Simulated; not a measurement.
# EuAgSeF: optical spectrum from first principles

What colour and refractive index does EuAgSeF have at this level of theory?

Calculated with an electronic-structure code; DFT, PBE, plane-wave PAW, default files, scalar-relativistic, independent-particle optical response without local fields.

## (1) The structure

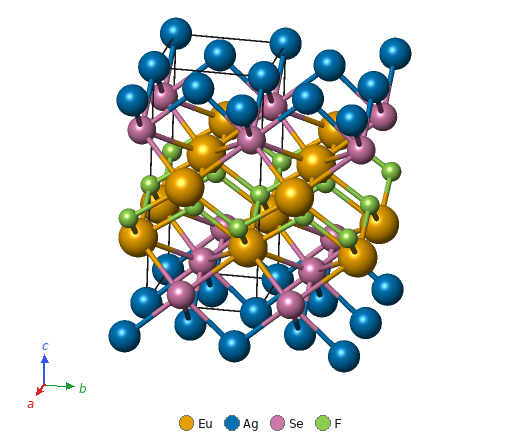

The starting structure, seen slightly off an axis (europium orange, silver blue, selenium pink, fluorine green). 2×2×1 cells are drawn. Some periodic images of atoms are drawn too.

Coordinates:

```cif
data_structure
_symmetry_space_group_name_H-M 'P 1'
_symmetry_Int_Tables_number 1
_cell_length_a 4.1543
_cell_length_b 4.1543
_cell_length_c 9.2183
_cell_angle_alpha 90.000
_cell_angle_beta 90.000
_cell_angle_gamma 90.000
_cell_volume 159.09
loop_
_atom_site_label
_atom_site_type_symbol
_atom_site_fract_x
_atom_site_fract_y
_atom_site_fract_z
_atom_site_occupancy
Eu1 Eu 0.00000 0.50000 0.65242 1
Eu2 Eu 0.50000 0.00000 0.34758 1
Ag3 Ag 0.50000 0.50000 0.00000 1
Ag4 Ag 0.00000 0.00000 0.00000 1
Se5 Se 0.50000 0.00000 0.80320 1
Se6 Se 0.00000 0.50000 0.19680 1
F7 F 0.50000 0.50000 0.50000 1
F8 F 0.00000 0.00000 0.50000 1
```

## (2) Spectrum

With the density converged, the vertical transitions are summed over the zone.

Contents of input.yaml:

```yaml
crystal:
  lattice:
    - [4.15427, 0.0, 0.0]
    - [0.0, 4.15427, 0.0]
    - [0.0, 0.0, 9.2183]
  atoms:
    - { symbol: Eu, position: [0.0, 0.5, 0.65242], spin: 7.0 }
    - { symbol: Eu, position: [0.5, 0.0, 0.34758], spin: 7.0 }
    - { symbol: Ag, position: [0.5, 0.5, 0.0] }
    - { symbol: Ag, position: [0.0, 0.0, 0.0] }
    - { symbol: Se, position: [0.5, 0.0, 0.8032] }
    - { symbol: Se, position: [0.0, 0.5, 0.1968] }
    - { symbol: F, position: [0.5, 0.5, 0.5] }
    - { symbol: F, position: [0.0, 0.0, 0.5] }
magnetization:
  spin_polarized: true
kpoints:
  mp_grid: { grid: [6, 6, 3] }
scf:
  occupations: { method: fermi_dirac, width: 0.05 }
hamiltonian:
  xc: pbe
  pseudopotentials: { kind: paw }
output:
  optics:
    e_range: [0, 14]
    de: 0.05
    sigma: 0.15
    nscf_kmesh: { grid: [6, 6, 4] }
    bands: { spectra_wanted_up_to: 14 }
```

Command:

```console
> dft run input.yaml --threads 4 --pin off --max-ram 8192MiB --backend cpu --events-out ev --progress --plain --runs-dir out
```

Numbers of over 12 decimals in the logs are rounded to 6 here.

The program printed:

```text
Engine: dft, x86_64-unknown-linux-gnu
Pseudopotentials: kind: paw
Pseudopotential: Eu, paw, valence charge 17, recommended cutoff 420 eV (normal), Eu.paw
Pseudopotential: Ag, paw, valence charge 19, recommended cutoff 420 eV (normal), Ag.paw
Pseudopotential: Se, paw, valence charge 16, recommended cutoff 420 eV (normal), Se.paw
Pseudopotential: F, paw, valence charge 7, recommended cutoff 420 eV (normal), F.paw
Functional definition: PBE
  parameter kappa = 0.804
  parameter beta = 0.066725
  exchange = pbe_x(kappa = kappa, mu = beta*pi^2/3)
  correlation = pbe_c(beta = beta)
Crystal: 8 atoms, lattice volume = 159.089 Å³
Basis set: ecut = 420 eV, 3071 PW (Γ)
Bands: 80, of which v1, the nominal top of the filled ones, is band 59 counted from 1 (58 counted from 0)
Symmetry: 16 space group operations
Space group: P4/nmm (ITA 129), of the structure as read, at distance tolerance 5.4e-5 Å
Magnetic group: BNS 129.411 (UNI 1071), of the structure as read, at distance tolerance 5.4e-5 Å
k-points: 20 of 108
Non-local potential: Eu, projectors of the file, l = 0: 3, l = 1: 2, l = 2: 2, l = 3: 3
Non-local potential: Ag, projectors of the file, l = 0: 3, l = 1: 2, l = 2: 2, l = 3: 1
Non-local potential: Se, projectors of the file, l = 0: 2, l = 1: 2, l = 2: 3, l = 3: 1
Non-local potential: F, projectors of the file, l = 0: 2, l = 1: 2, l = 2: 1
PAW form: soft (Blöchl's): semilocal exchange-correlation on the pseudo side does not see the compensation charge
PAW one-centre angular grid: Eu, 590 points (default); XC on 64 Gauss nodes
PAW one-centre angular grid: Ag, 590 points (default); XC on 64 Gauss nodes
PAW one-centre angular grid: Se, 590 points (default); XC on 64 Gauss nodes
PAW one-centre angular grid: F, 110 points (default); XC on 64 Gauss nodes
Initial density: superposition of atomic densities (chi_scale 0.1, normalization cell, long waves of neutral atoms (reshape's long-wave potential 6.12 eV rms, cloud 2.02 Å wide))
Starting moments: Σ|m| = 14 μB on 2 of 8 sites
Initial wavefunctions: pseudopotential atomic-orbital guess
Functional: x = pbe(κ = 0.804, μ = 0.219515), c = pbe(β = 0.066725)
SCF iter   1: F=—  HF=-45284.232762 eV  |F-HF|=—  |Δ(HF+E_count)|=         —  Δρ=7.28e-2 (↑7.28e-2 ↓6.20e-2)  dr2=3.84e1  dr2_m=6.46e-1  M=13.394 μB ∫|m|=13.675 μB  β_m=0.30  ethr=3.10e-3  ⟨swp⟩=5.8  Hψ=10640  notcnv=0  defer=16
Mixer restart at iter 1: flushing history
preconditioner: auto → Kerker (q_TF=auto, 2.596 Å⁻¹)  [metal: Δε(μ)=0.050 eV  Ē_g=12.123 eV  σ=0.050 eV  W_gap=0.24  n_scr=54 (ndim 8)  ℏωp=26.0 eV  f_vac=0.000  D(μ)=11.62/eV (n_scr^D=126)]
spin=Collinear: Kerker preconditioning applied to the charge; magnetization (m = ρ↑ − ρ↓) channel mixes plain (no charge-response kernel on spin).
SCF iter   2: F=—  HF=-45280.007011 eV  |F-HF|=—  |Δ(HF+E_count)|=    4.23e0  Δρ=3.25e-2 (↑3.25e-2 ↓2.50e-2)  dr2=1.45e1  dr2_m=3.22e-1  M=13.462 μB ∫|m|=13.630 μB  β_m=0.40  ethr=3.10e-3  ⟨swp⟩=2.9  Hψ=5998  notcnv=0  defer=292
SCF iter   3: F=—  HF=-45279.054664 eV  |F-HF|=—  |Δ(HF+E_count)|=   9.52e-1  Δρ=1.65e-2 (↑1.65e-2 ↓9.62e-3)  dr2=5.65e0  dr2_m=1.10e-1  M=13.594 μB ∫|m|=13.719 μB  β_m=0.57  ethr=3.10e-3  ⟨swp⟩=2.8  Hψ=5478  notcnv=0  defer=299
SCF iter   4: F=—  HF=-45279.052930 eV  |F-HF|=—  |Δ(HF+E_count)|=   1.73e-3  Δρ=8.96e-3 (↑8.96e-3 ↓5.57e-3)  dr2=1.44e0  dr2_m=1.67e-2  M=13.751 μB ∫|m|=13.866 μB  β_m=0.69  ethr=3.10e-3  ⟨swp⟩=3.1  Hψ=4815  notcnv=0  defer=311
SCF iter   5: F=—  HF=-45279.144708 eV  |F-HF|=—  |Δ(HF+E_count)|=   9.18e-2  Δρ=5.03e-3 (↑5.03e-3 ↓3.52e-3)  dr2=1.93e-1  dr2_m=3.87e-3  M=13.908 μB ∫|m|=14.040 μB  β_m=0.85  ethr=1.22e-3  ⟨swp⟩=3.6  Hψ=5979  notcnv=0  defer=318
SCF iter   6: F=—  HF=-45279.160888 eV  |F-HF|=—  |Δ(HF+E_count)|=   1.62e-2  Δρ=3.60e-3 (↑3.60e-3 ↓1.53e-3)  dr2=3.06e-2  dr2_m=4.19e-3  M=13.944 μB ∫|m|=14.075 μB  β_m=0.76  ethr=1.64e-4  ⟨swp⟩=4.7  Hψ=6749  notcnv=0  defer=342
SCF iter   7: F=—  HF=-45279.160025 eV  |F-HF|=—  |Δ(HF+E_count)|=   8.63e-4  Δρ=1.05e-3 (↑1.05e-3 ↓8.98e-4)  dr2=1.76e-2  dr2_m=1.81e-4  M=13.939 μB ∫|m|=14.074 μB  β_m=0.81  ethr=2.59e-5  ⟨swp⟩=3.3  Hψ=5704  notcnv=0  defer=341
SCF iter   8: F=—  HF=-45279.156579 eV  |F-HF|=—  |Δ(HF+E_count)|=   3.45e-3  Δρ=1.06e-3 (↑1.06e-3 ↓4.38e-4)  dr2=5.39e-3  dr2_m=2.91e-4  M=13.932 μB ∫|m|=14.062 μB  β_m=0.90  ethr=1.50e-5  ⟨swp⟩=2.9  Hψ=5577  notcnv=0  defer=339
SCF iter   9: F=—  HF=-45279.158031 eV  |F-HF|=—  |Δ(HF+E_count)|=   1.45e-3  Δρ=5.69e-4 (↑5.69e-4 ↓2.14e-4)  dr2=3.10e-3  dr2_m=8.42e-5  M=13.928 μB ∫|m|=14.057 μB  β_m=0.82  ethr=4.57e-6  ⟨swp⟩=2.0  Hψ=5862  notcnv=0  defer=341
[...]
SCF iter  13: F=—  HF=-45279.157554 eV  |F-HF|=—  |Δ(HF+E_count)|=   3.43e-6  Δρ=1.85e-5 (↑1.84e-5 ↓1.85e-5)  dr2=3.82e-6  dr2_m=7.43e-9  M=13.929 μB ∫|m|=14.059 μB  β_m=0.95  ethr=1.38e-8  ⟨swp⟩=2.0  Hψ=4771  notcnv=0  defer=341
SCF iter  14: F=—  HF=-45279.157554 eV  |F-HF|=—  |Δ(HF+E_count)|=   3.29e-7  Δρ=1.34e-5 (↑1.34e-5 ↓1.13e-5)  dr2=6.31e-7  dr2_m=2.67e-8  M=13.928 μB ∫|m|=14.059 μB  β_m=0.81  ethr=3.23e-9  ⟨swp⟩=2.1  Hψ=4596  notcnv=0  defer=341
SCF iter  15: F=—  HF=-45279.157554 eV  |F-HF|=—  |Δ(HF+E_count)|=   9.01e-8  Δρ=4.17e-6 (↑4.17e-6 ↓2.43e-6)  dr2=3.82e-8  dr2_m=5.62e-9  M=13.928 μB ∫|m|=14.059 μB  β_m=0.90  ethr=5.35e-10  ⟨swp⟩=2.0  Hψ=4521  notcnv=0  defer=341
SCF iter  16: F=—  HF=-45279.157554 eV  |F-HF|=—  |Δ(HF+E_count)|=   4.97e-8  Δρ=1.16e-6 (↑1.11e-6 ↓1.16e-6)  dr2=1.24e-8  dr2_m=9.09e-11  M=13.928 μB ∫|m|=14.059 μB  β_m=0.95  ethr=3.24e-11  ⟨swp⟩=2.0  Hψ=4830  notcnv=0  defer=341
SCF iter  17: F=—  HF=-45279.157554 eV  |F-HF|=—  |Δ(HF+E_count)|=  4.37e-11  Δρ=7.62e-7 (↑7.62e-7 ↓3.87e-7)  dr2=2.85e-9  dr2_m=1.17e-10  M=13.928 μB ∫|m|=14.059 μB  β_m=0.89  ethr=1.05e-11  ⟨swp⟩=2.1  Hψ=4428  notcnv=0  defer=341
SCF iter  18: F=—  HF=-45279.157554 eV  |F-HF|=—  |Δ(HF+E_count)|=  4.66e-10  Δρ=7.59e-7 (↑7.59e-7 ↓2.54e-7)  dr2=1.70e-9  dr2_m=1.88e-10  M=13.928 μB ∫|m|=14.059 μB  β_m=0.73  ethr=2.41e-12  ⟨swp⟩=2.0  Hψ=4548  notcnv=0  defer=341
SCF iter  19: F=—  HF=-45279.157554 eV  |F-HF|=—  |Δ(HF+E_count)|=  2.91e-11  Δρ=3.01e-7 (↑3.01e-7 ↓1.10e-7)  dr2=3.09e-10  dr2_m=2.73e-11  M=13.928 μB ∫|m|=14.059 μB  β_m=0.87  ethr=1.44e-12  ⟨swp⟩=1.6  Hψ=3537  notcnv=0  defer=341
SCF iter  20: F=—  HF=-45279.157554 eV  |F-HF|=—  |Δ(HF+E_count)|=  2.91e-11  Δρ=9.54e-8 (↑9.54e-8 ↓3.41e-8)  dr2=4.11e-11  dr2_m=2.78e-12  M=13.928 μB ∫|m|=14.059 μB  β_m=0.71  ethr=1.00e-12  ⟨swp⟩=1.5  Hψ=3435  notcnv=0  defer=341
SCF iter  21: F=—  HF=-45279.157554 eV  |F-HF|=—  |Δ(HF+E_count)|=    0.00e0  Δρ=1.51e-8 (↑1.51e-8 ↓1.31e-8)  dr2=2.97e-12  dr2_m=3.72e-14  M=13.928 μB ∫|m|=14.059 μB  β_m=0.80  ethr=1.00e-12  ⟨swp⟩=1.0  Hψ=3200  notcnv=0  defer=341
SCF iter  22: F=-45279.157554 eV  HF=-45279.157554 eV  |F-HF|=7.28e-12  |Δ(HF+E_count)|=    0.00e0  Δρ=9.25e-9 (↑9.25e-9 ↓6.78e-9)  dr2=4.85e-13  dr2_m=2.18e-14  M=13.928 μB ∫|m|=14.059 μB  ethr=1.00e-12  ⟨swp⟩=9.9  Hψ=11770  notcnv=0
SCF 1 converged in 22 iterations: F = -45279.157554 eV  dr2 = 4.85e-13
  greatest PAW one-centre occupation: 1.000 electrons in one spin orbital (limit 2), on the Ag atom at site 3 (counted from 0), in its partial waves of l = 0
NSCF: frozen V_eff on 30 k-points
WARN: output.optics: on 1 of the rows wanted, those up to 14.000 eV, the energy-loss function is not bounded in the bands left out, and is left empty along some axis. In full: what the bands over the 129 summed would add to eps1, eps2 and the energy-loss function is held between a lower and an upper bound (8 Lanczos steps). eps1, eps2 and their loss function (loss_summed_bands) are given on every row as the summed ba [...]
SCF converged after 22 iterations
Magnetization: 13.9285 μB (65.9642 up, 52.0358 down)
Absolute magnetization: 14.0599 μB (∫|ρ↑−ρ↓|, with the PAW one-centre terms)
Spin contamination: 0.0172 ħ² per cell (⟨S²⟩ above its minimum at these occupations)
Per-site moments (μB) at R_I (Å): [(6.668955, 1.034435), (6.668955, 1.034435), (0.0043694, 1.137608), (0.0043694, 1.137608), (-0.012303, 1.137608), (-0.012303, 1.137608), (-0.0040067, 1.034435), (-0.0040067, 1.034435)]
Free energy (F): -45279.157554 eV
Harris-Foulkes:  -45279.157554 eV  (|F-HF|=7.28e-12)
Internal energy: -45279.129842 eV  (E = F + TS)
E sigma→0 (E₀):  -45279.143698 eV
Entropy (-TS):   -0.027713 eV (-3.464 meV/atom)
Fermi energy:    12.992471 eV
--- Per-component energies (eV) ---
  E_band       = -1272.285128
  E_kinetic    = 2409.473056
  E_local      = -15284.911003  (includes V_loc(G=0)·N_el)
  E_nonlocal   = 73.864348
  E_hartree    = 6889.481902
  E_xc         = -1093.719372
  E_vxc        = -1278.505815  (∫ρ·V_xc dr)
  E_paw        = -24810.692300  (= ΣΔE_a)
  E_vpaw       = -971.173119  (= ΣTr[D̂ρ^β])
  E_aug_tail   = 0.003604  (compensation charges beyond the density's cutoff)
  E_ewald      = -13462.630077
  E_smearing   = -0.027713  (= −TS)
  E_closure    = 0.000000  (closes the sum)
  Σ components = -45279.157554   (vs F -45279.157554, Δ=0.00e0)
--- Band table (eV; the first three rows and the last of 40) ---
  k-point 0 ↑: bands = [... 55 lower, 12.6414, 12.6832, 12.6832, 12.7083, 12.7083, 12.7085, 12.7228, 12.7410, ... 17 higher]
  k-point 1 ↑: bands = [... 55 lower, 12.6405, 12.6970, 12.6970, 12.7095, 12.7104, 12.7104, 12.7411, 12.7593, ... 17 higher]
  k-point 2 ↑: bands = [... 55 lower, 12.6756, 12.6915, 12.6947, 12.6992, 12.7042, 12.7097, 12.7409, 12.7448, ... 17 higher]
  k-point 19 ↓: bands = [... 55 lower, 15.4397, 16.7442, 16.7442, 17.0392, 17.0392, 17.2339, 17.2339, 17.4061, ... 17 higher]
```

Elapsed: 43 min, on 4 threads of Intel Xeon at 2.50GHz (Skylake/Cascade Lake), shared host; peak memory 4.2 GiB.

In the SCF lines HF is the Harris–Foulkes energy and dr2 the Hartree energy of the density residual, in eV; the loop may stop once dr2 is under the threshold and the program's other checks hold. Hψ counts applications of the Hamiltonian.

Read-outs, printed or worked out from the files:

* magnetization: 13.93 μB
* absolute magnetization: 14.06 μB
* site moments: 6.669, 6.669, 0.004369, 0.004369, -0.01230, -0.01230, -0.004007, -0.004007 μB
* main peak of the optical conductivity above 1 eV, first axis: 4.571 eV
* Drude plasma energy, first axis: 1.145 eV
* bands summed: 129
* spectra valid up to: 23.42 eV
* program's estimate of the k-sum error in Im epsilon: 0.03 %
* electrons in the f-sum: 51.53

The Im ε has structure finer than the step of the table below, so its rows give means over 1 eV, whole bins alone (the curve runs from 0.3 to 14 eV). Peaks (eV: height): E ∥ x or y 4.5: 12.2; E ∥ z 1.0: 7.70, 3.8: 10.5, 6.8: 9.36.

The Im ε by photon energy; means over each step:

| photon energy (eV) | E ∥ x or y | E ∥ z |
| --- | --- | --- |
| 1 | 3.35 | 4.39 |
| 2 | 2.19 | 0.994 |
| 3 | 3.30 | 4.60 |
| 4 | 6.78 | 8.44 |
| 5 | 8.74 | 5.59 |
| 6 | 6.15 | 5.40 |
| 7 | 4.47 | 5.85 |
| 8 | 3.11 | 2.88 |
| 9 | 3.18 | 2.57 |
| 10 | 2.62 | 2.53 |
| 11 | 2.20 | 2.13 |
| 12 | 1.46 | 1.76 |
| 13 | 1.11 | 1.02 |

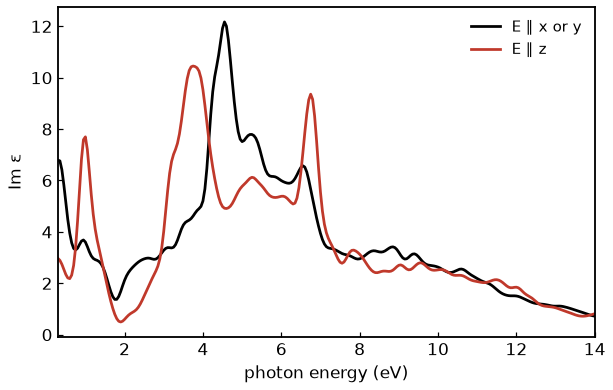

Im ε against photon energy.

Re ε against photon energy:

| photon energy (eV) | E ∥ x or y | E ∥ z |
| --- | --- | --- |
| 1 | 5.73 | 6.96 |
| 2 | 7.47 | 6.93 |
| 3 | 7.57 | 11.2 |
| 4 | 9.37 | 2.38 |
| 5 | 2.05 | 3.37 |
| 6 | 0.894 | 2.15 |
| 7 | -1.31 | -3.04 |
| 8 | 0.388 | -0.366 |
| 9 | -0.0745 | 0.433 |
| 10 | -0.199 | 0.166 |
| 11 | -0.467 | -1.3e-4 |
| 12 | -0.298 | -0.253 |
| 13 | -0.0333 | -0.0850 |
| 14 | 0.173 | 0.508 |

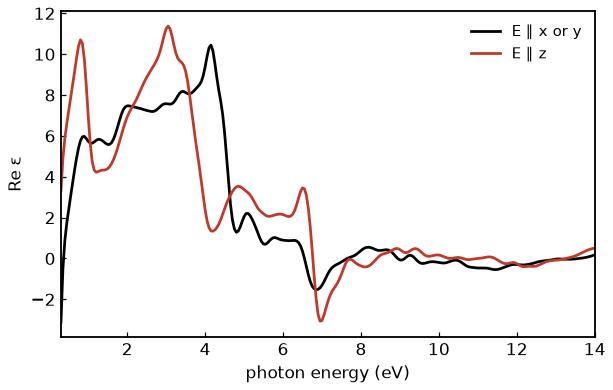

Re ε against photon energy.

Refractive index n and extinction k against photon energy:

| photon energy (eV) | n, E ∥ x or y | k, E ∥ x or y | n, E ∥ z | k, E ∥ z |
| --- | --- | --- | --- | --- |
| 2 | 2.76 | 0.383 | 2.63 | 0.113 |
| 4 | 3.17 | 0.821 | 2.47 | 1.93 |
| 6 | 1.86 | 1.61 | 1.99 | 1.35 |
| 8 | 1.30 | 1.14 | 1.18 | 1.33 |
| 10 | 1.10 | 1.19 | 1.16 | 1.09 |
| 12 | 0.786 | 0.957 | 0.897 | 1.03 |
| 14 | 0.676 | 0.532 | 0.856 | 0.475 |

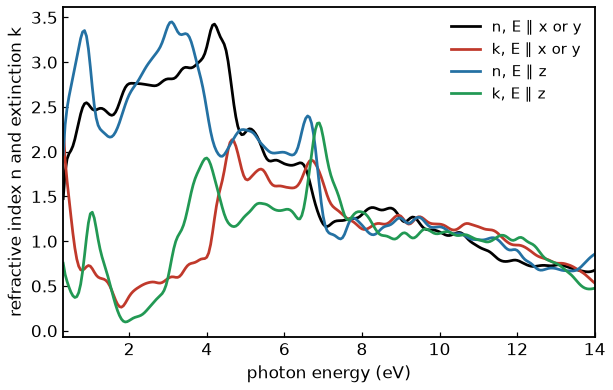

Refractive index n and extinction k, plotted against photon energy.

Values under 1 per cm are given as 1. The absorption coefficient by photon energy:

| photon energy (eV) | E ∥ x or y (1/cm) | E ∥ z (1/cm) |
| --- | --- | --- |
| 1 | 73035 | 1.3e5 |
| 2 | 77679 | 22858 |
| 3 | 1.8e5 | 1.8e5 |
| 4 | 3.3e5 | 7.8e5 |
| 5 | 8.6e5 | 6.5e5 |
| 6 | 9.8e5 | 8.2e5 |
| 7 | 1.2e6 | 1.5e6 |
| 8 | 9.2e5 | 1.1e6 |
| 9 | 1.2e6 | 9.8e5 |
| 10 | 1.2e6 | 1.1e6 |
| 11 | 1.3e6 | 1.1e6 |
| 12 | 1.2e6 | 1.3e6 |
| 13 | 1.0e6 | 9.9e5 |
| 14 | 7.5e5 | 6.7e5 |

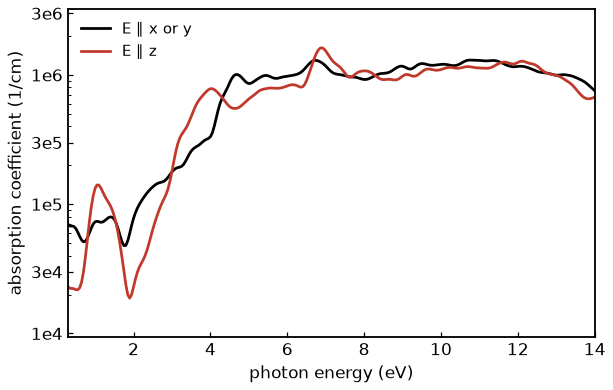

Absorption coefficient, plotted against photon energy.

The reflectivity at normal incidence has structure finer than the step of the table below, so its rows give means over 1 eV, whole bins alone (the curve runs from 0.3 to 14 eV). Peaks (eV: height): E ∥ x or y 4.6: 40.8, 6.8: 39.3, 11.4: 27.6; E ∥ z 0.9: 32.5, 4.0: 37.5, 7.0: 48.1, 12.4: 25.5.

Table of reflectivity at normal incidence by photon energy; means over each step:

| photon energy (eV) | E ∥ x or y (%) | E ∥ z (%) |
| --- | --- | --- |
| 1 | 20.8 | 25.5 |
| 2 | 21.6 | 19.8 |
| 3 | 24.4 | 30.3 |
| 4 | 31.5 | 33.9 |
| 5 | 36.0 | 26.0 |
| 6 | 31.5 | 26.0 |
| 7 | 33.9 | 39.8 |
| 8 | 22.6 | 25.6 |
| 9 | 23.8 | 19.3 |
| 10 | 24.2 | 21.1 |
| 11 | 26.2 | 20.5 |
| 12 | 24.2 | 23.7 |
| 13 | 18.8 | 19.4 |

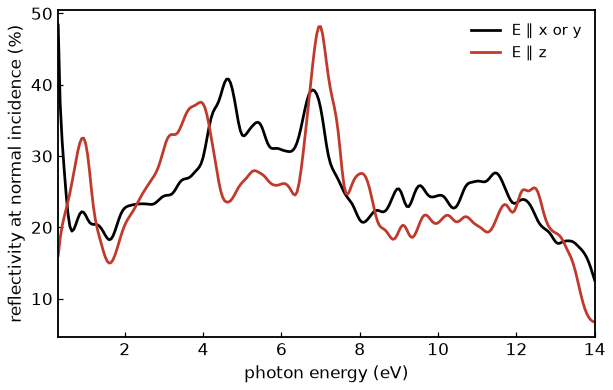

Reflectivity at normal incidence, plotted against photon energy.

At chosen wavelengths:

| wavelength (nm) | n xy | k xy | R (%) xy | 1/α xy | n z | k z | R (%) z | 1/α z |
| --- | --- | --- | --- | --- | --- | --- | --- | --- |
| 800 | 2.41 | 0.452 | 18.5 | 141 nm | 2.17 | 0.448 | 15.3 | 142 nm |
| 633 | 2.75 | 0.353 | 22.4 | 143 nm | 2.59 | 0.103 | 19.7 | 488 nm |
| 532 | 2.76 | 0.507 | 23.3 | 83 nm | 2.87 | 0.180 | 23.5 | 236 nm |
| 405 | 2.81 | 0.598 | 24.5 | 54 nm | 3.44 | 0.724 | 32.1 | 45 nm |
| 365 | 2.93 | 0.661 | 26.2 | 44 nm | 3.31 | 1.175 | 33.7 | 25 nm |
| 248 | 2.22 | 1.694 | 32.9 | 12 nm | 2.24 | 1.286 | 26.3 | 15 nm |
| 193 | 1.87 | 1.679 | 32.3 | 9.1 nm | 2.17 | 1.267 | 25.5 | 12 nm |

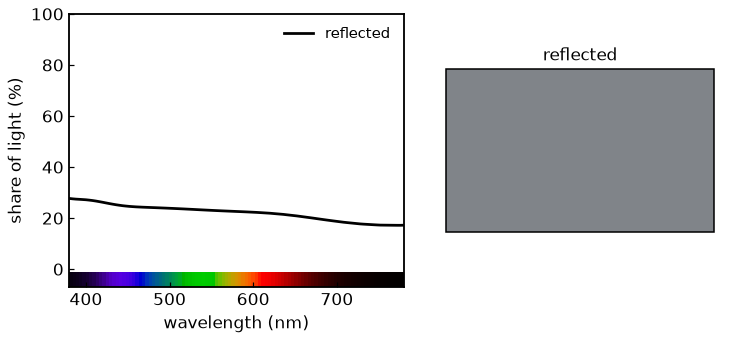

Light reflected across the visible range, with the colour that it makes of daylight (sRGB).

In reflection the computed colour is grey: x = 0.303, y = 0.321, luminous reflectivity 23 %.

## (3) Summary of results

* main peak of the optical conductivity above 1 eV, first axis: 4.57 eV
* Drude plasma energy, first axis: 1.15 eV

At this level (PBE, independent particles) EuAgSeF is a metal with a Drude plasma energy of 1.1 eV along x, 1.1 eV along y and 0.8 eV along z; it reflects 23 % at 550 nm for E ∥ x. Along x the bare Drude plasma energy is 1.1 eV; Re ε first rises through zero at 0.37 eV, far lower, because interband transitions screen the carriers. Im ε is 6.6 there, so the loss peak at that energy is weak. In reflection the computed colour is grey: x = 0.303, y = 0.321, luminous reflectivity 23 %. The carriers' part of the response depends strongly on the k-mesh. Open f shells are treated without a Hubbard term, which puts f bands too near the Fermi level. Spin-orbit coupling is left out although heavy atoms are present. The magnetic state comes from one start and need not be the lowest. The Fermi-Dirac width of 0.05 eV acts as an electron temperature of 580 K in the carriers' term.

[Logs are printed without paths, hosts, clocks, repeated set-up lines and the standing remarks that a program may print on its own settings, such as how far it seeks lower states.]

[Hosts, paths, dates, database ids (printed as entryN), source tags and the programs' standing remarks are cut or masked in the printed files.]
